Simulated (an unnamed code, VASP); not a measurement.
**CaF2 (Fluorite): VASP beside the unnamed code**

Wanted: the spread between two codes on one cell, functional and k mesh. The cell comes out of the VASP series on this material, whose earlier steps may have relaxed, scaled or displaced it; both programs get it as it stands.

Calculated with the unnamed code; plane waves, with VASP 6.6.1 beside it; band structure at LDA, dielectric response at LDA and single point at LDA.

**1. Starting point**

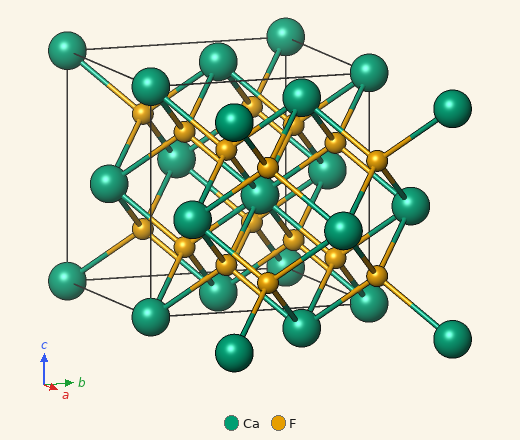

The cell as given, slightly off an axis (calcium teal, fluorine orange). 2×1×1 cells are drawn. This picture shows the conventional cell, with its axes. Some periodic images of atoms are drawn too.

**2. The unnamed code: band structure, LDA**

The unnamed code runs on its default PAW (the set named soft_2) files.

The same path points are solved in both programs, so levels can be compared one by one.

Input file input.yaml:

```yaml
crystal:
  lattice:
    - [0.0, 2.6688816037, 2.6688816037]
    - [2.6688816037, 0.0, 2.6688816037]
    - [2.6688816037, 2.6688816037, 0.0]
  atoms:
    - { symbol: Ca, position: [0.0, 0.0, 0.0] }
    - { symbol: F, position: [0.25, 0.25, 0.25] }
    - { symbol: F, position: [0.75, 0.75, 0.75] }
hamiltonian:
  xc: lda
  pseudopotentials: { kind: paw }
kpoints:
  mp_grid: { grid: [7, 7, 7] }
  band_path:
    path:
      - [0.0, 0.0, 0.0]
      - [0.16667, 0.0, 0.16667]
      - [0.33333, 0.0, 0.33333]
      - [0.5, 0.0, 0.5]
      - [0.5, 0.08333, 0.58333]
      - [0.5, 0.18333, 0.68333]
      - [0.5, 0.25, 0.75]
      - [0.45, 0.3, 0.75]
      - [0.40833, 0.34167, 0.75]
      - [0.35, 0.35, 0.7]
      - [0.225, 0.225, 0.45]
      - [0.075, 0.075, 0.15]
      - [0.03333, 0.03333, 0.03333]
      - [0.23333, 0.23333, 0.23333]
      - [0.4, 0.4, 0.4]
      - [0.51667, 0.46667, 0.51667]
      - [0.55833, 0.38333, 0.55833]
      - [0.60833, 0.28333, 0.60833]
      - [0.60833, 0.25, 0.64167]
      - [0.55833, 0.25, 0.69167]
      - [0.51667, 0.25, 0.73333]
      - [0.5, 0.3, 0.7]
      - [0.5, 0.38333, 0.61667]
      - [0.5, 0.48333, 0.51667]
      - [0.475, 0.475, 0.55]
      - [0.425, 0.425, 0.65]
      - [0.38333, 0.38333, 0.73333]
      - [0.59167, 0.18333, 0.59167]
      - [0.55, 0.1, 0.55]
      - [0.5, 0.0, 0.5]
    npoints: 1
scf:
  occupations: { method: gaussian, width: 0.05 }
  n_extra_bands: 7
output:
  forces: true
  stress: true
  eigenvalues: true
  write_density: true
  write_potential: true
  elf: true
  volumetric_format: npy
```

Command:

```
dft run input.yaml --threads 2 --pin off --max-ram 4608MiB --backend cpu --events-out ev --progress --plain --runs-dir out
```

Numbers of over 12 decimals in the logs are rounded to 6 here.

What it wrote:

```text
scf.n_extra_bands = 7 over 12 filled bands (N_el = 24.0): the run solves 19 bands
Engine: dft, x86_64-unknown-linux-gnu
Pseudopotentials: kind: paw
Pseudopotential: Ca, paw, valence charge 10, recommended cutoff 420 eV (normal), Ca.paw
Pseudopotential: F, paw, valence charge 7, recommended cutoff 420 eV (normal), F.paw
Functional definition: SPW92
  exchange = slater_x
  correlation = pw_c
Crystal: 3 atoms, lattice volume = 38.021 Å³
Basis set: ecut = 420 eV, 725 PW (Γ)
Bands: 19, of which v1, the nominal top of the filled ones, is band 12 counted from 1 (11 counted from 0)
Symmetry: 48 space group operations
Space group: Fm-3m (ITA 225), of the structure as read, at distance tolerance 3.4e-5 Å
k-points: 20 of 343
Non-local potential: Ca, projectors of the file, l = 0: 3, l = 1: 2, l = 2: 2
Non-local potential: F, projectors of the file, l = 0: 2, l = 1: 2, l = 2: 1
PAW form: soft (Blöchl's): semilocal exchange-correlation on the pseudo side does not see the compensation charge
PAW frozen core: Ca, regenerated for the run's functional, and the local potential with it (the file was generated under x = pbe(κ = 0.804, μ = 0.219515), c = pbe(β = 0.066725))
PAW frozen core: F, regenerated for the run's functional, and the local potential with it (the file was generated under x = pbe(κ = 0.804, μ = 0.219515), c = pbe(β = 0.066725))
PAW one-centre angular grid: Ca, 110 points (default); XC on 64 Gauss nodes
PAW one-centre angular grid: F, 110 points (default); XC on 64 Gauss nodes
Initial density: superposition of atomic densities (neutral atoms: chi_scale 0, normalization atom), corrected by the library's trained network
Initial wavefunctions: pseudopotential atomic-orbital guess
Functional: x = slater, c = lda
SCF iter   1: F=—  HF=-3366.688165 eV  |F-HF|=—  |Δ(HF+E_count)|=         —  Δρ=1.97e-2  dr2=1.05e-1  ethr=1.77e-3  ⟨swp⟩=7.8  Hψ=2469  notcnv=0  defer=1
preconditioner: auto → none  [insulator: Δε(μ)=7.101 eV  Ē_g=19.758 eV  σ=0.050 eV  W_gap=1.00  n_scr=14 (ndim 8)  ℏωp=28.2 eV  f_vac=0.104  D(μ)=0.00/eV (n_scr^D=0)  ε∞_Penn≈3.0]
SCF iter   2: F=—  HF=-3366.662004 eV  |F-HF|=—  |Δ(HF+E_count)|=   2.62e-2  Δρ=1.04e-2  dr2=1.97e-2  ethr=4.37e-4  ⟨swp⟩=2.0  Hψ=848  notcnv=0  defer=23
SCF iter   3: F=—  HF=-3366.655629 eV  |F-HF|=—  |Δ(HF+E_count)|=   6.37e-3  Δρ=2.04e-3  dr2=7.90e-4  ethr=8.22e-5  ⟨swp⟩=2.0  Hψ=615  notcnv=0  defer=23
SCF iter   4: F=—  HF=-3366.655384 eV  |F-HF|=—  |Δ(HF+E_count)|=   2.45e-4  Δρ=4.62e-4  dr2=2.19e-5  ethr=3.29e-6  ⟨swp⟩=2.0  Hψ=572  notcnv=0  defer=23
SCF iter   5: F=—  HF=-3366.655380 eV  |F-HF|=—  |Δ(HF+E_count)|=   4.33e-6  Δρ=3.24e-5  dr2=1.62e-7  ethr=9.11e-8  ⟨swp⟩=2.0  Hψ=583  notcnv=0  defer=23
SCF iter   6: F=-3366.655380 eV  HF=-3366.655380 eV  |F-HF|=3.11e-9  |Δ(HF+E_count)|=   1.45e-8  Δρ=3.71e-6  dr2=3.79e-9  ethr=4.17e-10  ⟨swp⟩=11.7  Hψ=2242  notcnv=0
SCF 1 converged in 6 iterations: F = -3366.655380 eV  dr2 = 3.79e-9
  greatest PAW one-centre occupation: 0.996 electrons in one spin orbital (limit 2), on the Ca atom at site 0 (counted from 0), in its partial waves of l = 0
NSCF: frozen V_eff on 30 k-points
SCF converged after 6 iterations
Free energy (F): -3366.655380 eV
Harris-Foulkes:  -3366.655380 eV  (|F-HF|=3.11e-9)
Internal energy: -3366.655380 eV  (E = F + TS)
E sigma→0 (E₀):  -3366.655380 eV
Fermi energy:    7.237802 eV
--- Per-component energies (eV) ---
  E_band       = -175.645156
  E_kinetic    = 691.563738
  E_local      = -1730.999455  (includes V_loc(G=0)·N_el)
  E_nonlocal   = 218.396169
  E_hartree    = 610.299080
  E_xc         = -293.423083
  E_vxc        = -374.855535  (∫ρ·V_xc dr)
  E_paw        = -1191.597930  (= ΣΔE_a)
  E_vpaw       = -200.350497  (= ΣTr[D̂ρ^β])
  E_aug_tail   = 0.004064  (compensation charges beyond the density's cutoff)
  E_ewald      = -1671.407632
  E_core_change = 0.509669  (= ΣΔE_core)
  E_smearing   = -0.000000  (= −TS)
  E_closure    = -0.000000  (closes the sum)
  Σ components = -3366.655380   (vs F -3366.655380, Δ=0.00e0)
--- Forces (eV/Å), atoms counted from 1 ---
  atom   1  Ca    -0.00000000     0.00000000     0.00000000
  atom   2  F      0.00000000     0.00000000     0.00000000
  atom   3  F      0.00000000    -0.00000000    -0.00000000
  max |Σ_I F_I| component: 1.16e-17 eV/Å
--- Stress (GPa, compression-positive) ---
       -0.666463       0.000000      -0.000000
        0.000000      -0.666463      -0.000000
        0.000000       0.000000      -0.666463
  P = ⅓ Tr σ = -0.6665 GPa (-6.665 kbar)
--- Band table (eV; the first three rows and the last of 20) ---
  k-point 0: bands = [... 8 lower, 1.1944, 3.3146, 3.3146, 3.3146, 10.9248, 12.8844, 12.8844, 15.3337, ... 3 higher]
  k-point 1: bands = [... 8 lower, 1.3929, 3.0561, 3.2100, 3.2100, 11.4572, 12.9369, 12.9369, 15.1204, ... 3 higher]
  k-point 2: bands = [... 8 lower, 1.8261, 2.5690, 2.9637, 2.9637, 12.5316, 13.0494, 13.0494, 14.8268, ... 3 higher]
  k-point 19: bands = [... 8 lower, 2.2761, 2.5775, 3.2180, 3.4392, 12.0169, 13.5510, 13.7657, 14.0465, ... 3 higher]
```

The job ended after 0.8 s (2 threads of AMD EPYC 7B13 (Zen 3), shared host; peak memory 0.33 GiB).

In the SCF lines HF is the Harris–Foulkes energy and dr2 the Hartree energy of the density residual, in eV; the loop may stop once dr2 is under the threshold and the program's other checks hold. Hψ counts applications of the Hamiltonian.

**3. VASP: band structure, LDA**

The same cell, functional (in two slightly different forms), mesh and smearing now go to VASP, with its own data sets and cutoff.

Lines of VASP's logs that name or quote its potential files are left out.

Input file INCAR:

```
SYSTEM = CaF2
PREC = Accurate
ENCUT = 520
EDIFF = 1E-06
NELM = 100
ISMEAR = 0
SIGMA = 0.05
LREAL = .FALSE.
ALGO = Normal
GGA = CA
NBANDS = 25
LORBIT = 11
LWAVE = .FALSE.
LCHARG = .FALSE.
KPAR = 2
```

Input file POSCAR:

```
CaF2
1.0
    0.0000000000      2.6688816037      2.6688816037
    2.6688816037      0.0000000000      2.6688816037
    2.6688816037      2.6688816037      0.0000000000
Ca F
1 2
Direct
    0.0000000000      0.0000000000      0.0000000000
    0.2500000000      0.2500000000      0.2500000000
    0.7500000000      0.7500000000      0.7500000000
```

Input file KPOINTS:

```
Automatic mesh
0
Gamma
7 7 7
0 0 0
```

Input file KPOINTS_OPT:

```
Line mode
16
Line-mode
Reciprocal
  0.00000000   0.00000000   0.00000000 GAMMA
  0.50000000   0.00000000   0.50000000 X

  0.50000000   0.00000000   0.50000000 X
  0.50000000   0.25000000   0.75000000 W

  0.50000000   0.25000000   0.75000000 W
  0.37500000   0.37500000   0.75000000 K

  0.37500000   0.37500000   0.75000000 K
  0.00000000   0.00000000   0.00000000 GAMMA

  0.00000000   0.00000000   0.00000000 GAMMA
  0.50000000   0.50000000   0.50000000 L

  0.50000000   0.50000000   0.50000000 L
  0.62500000   0.25000000   0.62500000 U

  0.62500000   0.25000000   0.62500000 U
  0.50000000   0.25000000   0.75000000 W

  0.50000000   0.25000000   0.75000000 W
  0.50000000   0.50000000   0.50000000 L

  0.50000000   0.50000000   0.50000000 L
  0.37500000   0.37500000   0.75000000 K

  0.62500000   0.25000000   0.62500000 U
  0.50000000   0.00000000   0.50000000 X
```

PAW data sets: Ca_sv and F (LDA family, release 64).

Command:

```
mpirun -np 2 vasp_std
```

What it wrote:

```text
[banner, memory and clock lines left out]
running    2 mpi-ranks, on    1 nodes
 distrk:  each k-point on    1 cores,    2 groups
 distr:  one band on    1 cores,    1 groups

 POSCAR found type information on POSCAR CaF
 POSCAR found :  2 types and       3 ions
 LDA part: xc-table for (Slater(with rela. corr.)+CA(PZ))
 , standard interpolation
 POSCAR, INCAR and KPOINTS ok, starting setup
 FFT: planning ... GRIDC
 FFT: planning ... GRID_SOFT
 FFT: planning ... GRID
 WAVECAR not read
 entering main loop
       N       E                     dE             d eps       ncg     rms          rms(c)
DAV:   1     0.193120538648E+03    0.19312E+03   -0.12971E+04  1000   0.984E+02
DAV:   2    -0.114272919706E+02   -0.20455E+03   -0.19656E+03  1138   0.289E+02
DAV:   3    -0.200822977715E+02   -0.86550E+01   -0.85896E+01  1214   0.599E+01
DAV:   4    -0.202845193120E+02   -0.20222E+00   -0.20208E+00  1241   0.807E+00
DAV:   5    -0.202873656764E+02   -0.28464E-02   -0.28459E-02  1200   0.904E-01    0.770E+00
DAV:   6    -0.190717097437E+02    0.12157E+01   -0.31308E+00  1066   0.118E+01    0.292E+00
DAV:   7    -0.190282521723E+02    0.43458E-01   -0.11178E-01  1167   0.268E+00    0.169E+00
DAV:   8    -0.190072799019E+02    0.20972E-01   -0.34544E-02  1219   0.159E+00    0.261E-01
DAV:   9    -0.190069882017E+02    0.29170E-03   -0.30068E-03  1161   0.429E-01    0.910E-02
DAV:  10    -0.190072404500E+02   -0.25225E-03   -0.37852E-04  1086   0.143E-01    0.200E-02
DAV:  11    -0.190072363361E+02    0.41139E-05   -0.42852E-05  1246   0.466E-02    0.922E-03
DAV:  12    -0.190072351317E+02    0.12045E-05   -0.51519E-06  1243   0.232E-02    0.251E-03
DAV:  13    -0.190072351327E+02   -0.99408E-09   -0.52245E-07   717   0.659E-03
   1 F= -.19007235E+02 E0= -.19007235E+02  d E =-.736324E-31
 Start KPOINTS_OPT (optional k-point list driver)
k-point batch [1-20\160]
       N       E                     dE             ncg
DAV:   1    -0.142437894544E+04   -0.12938E+05     1000
DAV:   2    -0.550616695273E+04   -0.40818E+04     1150
DAV:   3    -0.568402071877E+04   -0.17785E+03     1214
DAV:   4    -0.568732529377E+04   -0.33046E+01     1114
DAV:   5    -0.568738123438E+04   -0.55941E-01     1215
DAV:   6    -0.568738256316E+04   -0.13288E-02     1103
DAV:   7    -0.568738259549E+04   -0.32327E-04     1156
DAV:   8    -0.568738259629E+04   -0.79803E-06      831
[...]
k-point batch [141-160\160]
       N       E                     dE             ncg
DAV:   1    -0.146844870373E+04   -0.19785E+05     1000
DAV:   2    -0.550114092731E+04   -0.40327E+04     1190
DAV:   3    -0.567737467021E+04   -0.17623E+03     1203
DAV:   4    -0.568046696687E+04   -0.30923E+01     1047
DAV:   5    -0.568052208587E+04   -0.55119E-01     1136
DAV:   6    -0.568052333127E+04   -0.12454E-02     1067
DAV:   7    -0.568052336187E+04   -0.30599E-04     1154
DAV:   8    -0.568052336255E+04   -0.67662E-06      714
```

OUTCAR, selected parts (step 3):

```text
ion  position               nearest neighbor table
   1  0.000  0.000  0.000-   3 2.31   3 2.31   3 2.31   2 2.31   3 2.31   2 2.31   2 2.31   2 2.31

  LATTYP: Found a face centered cubic cell.
 ALAT       =     5.3377632074

 Subroutine GETGRP returns: Found 48 space group operations
 (whereof 48 operations were pure point group operations)

The static configuration has the point symmetry O_h .

 Found     20 irreducible k-points:

   k-points           NKPTS =     20   k-points in BZ     NKDIM =     20   number of bands    NBANDS=     25

   dimension x,y,z NGX =    28 NGY =   28 NGZ =   28
   dimension x,y,z NGXF=    56 NGYF=   56 NGZF=   56

   ENCUT  =  520.0 eV  38.22 Ry    6.18 a.u.   7.02  7.02  7.02*2*pi/ulx,y,z

   NELECT =      24.0000    total number of electrons

 k-points in reciprocal lattice and weights: Automatic mesh
   0.00000000  0.00000000  0.00000000       0.003
   0.14285714  0.00000000  0.00000000       0.023
   0.28571429  0.00000000  0.00000000       0.023
   0.42857143  0.00000000  0.00000000       0.023
   0.14285714  0.14285714  0.00000000       0.017
   0.28571429  0.14285714  0.00000000       0.070
   0.42857143  0.14285714  0.00000000       0.070
  -0.42857143  0.14285714  0.00000000       0.070
  -0.28571429  0.14285714  0.00000000       0.070
[...]
-0.42857143  0.42857143  0.14285714       0.070
  -0.28571429  0.42857143  0.14285714       0.070

 average (electrostatic) potential at core
       1 -44.9626       2 -76.5063       3 -76.5063

 E-fermi :  -0.6001

 k-point     1 :       0.0000    0.0000    0.0000
  band No.  band energies     occupation
    ...
      8      -3.3710      2.00000
      9      -3.3710      2.00000
     10      -1.2393      2.00000
     11      -1.2393      2.00000
     12      -1.2393      2.00000
     13       6.3471      0.00000
     14       8.3138      0.00000
     15       8.3138      0.00000
     16      10.7788      0.00000
     17      10.7788      0.00000
    ...

 k-point     2 :       0.1429    0.0000    0.0000
  band No.  band energies     occupation
    ...
      8      -3.2658      2.00000
      9      -3.1698      2.00000
     10      -1.4994      2.00000
     11      -1.3439      2.00000
     12      -1.3439      2.00000
     13       6.8805      0.00000
     14       8.3670      0.00000
     15       8.3670      0.00000
     16      10.5635      0.00000
     17      10.7143      0.00000
    ...

 k-point     3 :       0.2857    0.0000    0.0000
  band No.  band energies     occupation
    ...
      8      -3.0065      2.00000
      9      -2.7318      2.00000
     10      -1.9881      2.00000
     11      -1.5903      2.00000
     12      -1.5903      2.00000
     13       7.9571      0.00000
     14       8.4809      0.00000
     15       8.4809      0.00000
     16      10.2673      0.00000
     17      10.5720      0.00000
    ...

  Total       -0.0094675     -0.0094675     -0.0094675     -0.0000000     -0.0000000      0.0000000
  in kB       -0.3989585     -0.3989585     -0.3989585     -0.0000000     -0.0000000      0.0000000
  external PRESSURE =      -0.3989585 kB  Pullay stress =       0.0000000 kB

  energy-cutoff  :      520.00
  volume of cell :       38.02
      direct lattice vectors                 reciprocal lattice vectors
     0.000000000  2.668881604  2.668881604    -0.187344391  0.187344391  0.187344391
     2.668881604  0.000000000  2.668881604     0.187344391 -0.187344391  0.187344391
     2.668881604  2.668881604  0.000000000     0.187344391  0.187344391 -0.187344391

 POSITION                                       TOTAL-FORCE (eV/Angst)
 -----------------------------------------------------------------------------------
      0.00000      0.00000      0.00000        -0.000000     -0.000000      0.000000
      1.33444      1.33444      1.33444        -0.000000     -0.000000     -0.000000
      4.00332      4.00332      4.00332         0.000000      0.000000      0.000000
 -----------------------------------------------------------------------------------
    total drift:                                0.000000      0.000000      0.000000

  FREE ENERGIE OF THE ION-ELECTRON SYSTEM (eV)
  ---------------------------------------------------
  free  energy   TOTEN  =       -19.0072351327 eV

  energy  without entropy=      -19.0072351327  energy(sigma->0) =      -19.00723513

 total charge
# of ion       s       p       d       tot
------------------------------------------
    1        2.026   5.873   0.258   8.157
    2        1.725   4.376   0.000   6.101
    3        1.725   4.376   0.000   6.101
--------------------------------------------------
tot          5.477  14.625   0.258  20.360

[... 3 further parts left out ...]
```

The run ends at a pressure of -0.04 GPa.

**4. Side by side**

Known differences besides the PAW data sets themselves: the two LDA forms differ slightly; the cutoff is 420 eV in the unnamed code and 520 eV in VASP; the unnamed code makes its cores anew for this functional, VASP keeps those of its LDA data sets. Total energies have different zeros and are not compared.

The two programs side by side:

```csv
quantity,unnamed code,VASP,difference
pressure (GPa),-0.67,-0.04,-0.63
gap over the path points (eV),7.340,7.314,+0.026
```

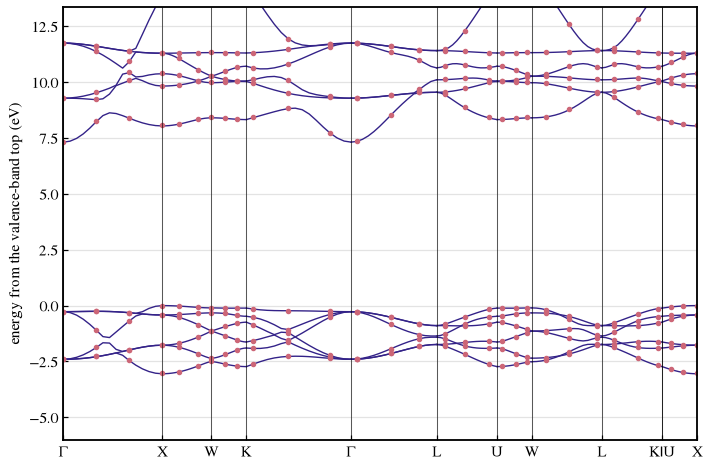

Bands from VASP (lines) and levels from the unnamed code (dots). Dots without a line are higher empty bands that the VASP plot leaves out.

Levels at points of the path, from each program's valence-band top (eV; 4 filled, then empty):

```csv
k (reciprocal lattice),unnamed code,VASP
0.000 0.000 0.000,-2.39 -0.27 -0.27 -0.27 7.34 9.30 9.30,-2.40 -0.27 -0.27 -0.27 7.31 9.28 9.28
0.167 0.000 0.167,-1.86 -1.10 -0.25 -0.25 8.26 9.24 9.54,-1.88 -1.10 -0.26 -0.26 8.23 9.22 9.52
0.333 0.000 0.333,-1.98 -0.69 -0.32 -0.32 8.40 10.08 10.44,-1.99 -0.69 -0.32 -0.32 8.38 10.07 10.42
0.500 0.000 0.500,-1.77 -0.41 -0.41 0.00 8.06 9.84 10.39,-1.77 -0.42 -0.42 0.00 8.04 9.82 10.38
0.500 0.083 0.583,-1.69 -0.52 -0.40 -0.02 8.14 9.89 10.30,-1.69 -0.52 -0.40 -0.02 8.12 9.87 10.29
0.500 0.183 0.683,-1.40 -0.85 -0.34 -0.08 8.35 10.07 10.07,-1.41 -0.86 -0.35 -0.08 8.33 10.05 10.05
0.500 0.250 0.750,-1.14 -1.14 -0.32 -0.10 8.42 9.99 10.28,-1.14 -1.14 -0.33 -0.10 8.40 9.97 10.26
0.450 0.300 0.750,-1.35 -0.93 -0.35 -0.11 8.39 10.01 10.13,-1.36 -0.94 -0.36 -0.11 8.38 10.00 10.11
0.408 0.342 0.750,-1.54 -0.79 -0.43 -0.11 8.36 10.05 10.06,-1.54 -0.80 -0.44 -0.11 8.34 10.03 10.05
0.350 0.350 0.700,-1.56 -0.86 -0.52 -0.15 8.43 9.96 10.12,-1.56 -0.87 -0.53 -0.15 8.41 9.95 10.11
```

Among the levels compared (up to four filled and three empty ones at each point), filled levels agree within 14 meV and empty ones within 26 meV. The unnamed code's pressure holds a Pulay correction of 0.88 GPa; VASP's holds none.

(Part 1 of 2 ends here.)

[Lines on the potential files, build, host, timing and source positions are cut from VASP's logs without a mark.]

[Logs are printed without paths, hosts, clocks, repeated set-up lines and the standing remarks that a program may print on its own settings, such as how far it seeks lower states.]

[Hosts, paths, dates, database ids (printed as entryN), source tags and the programs' standing remarks are cut or masked in the printed files.]
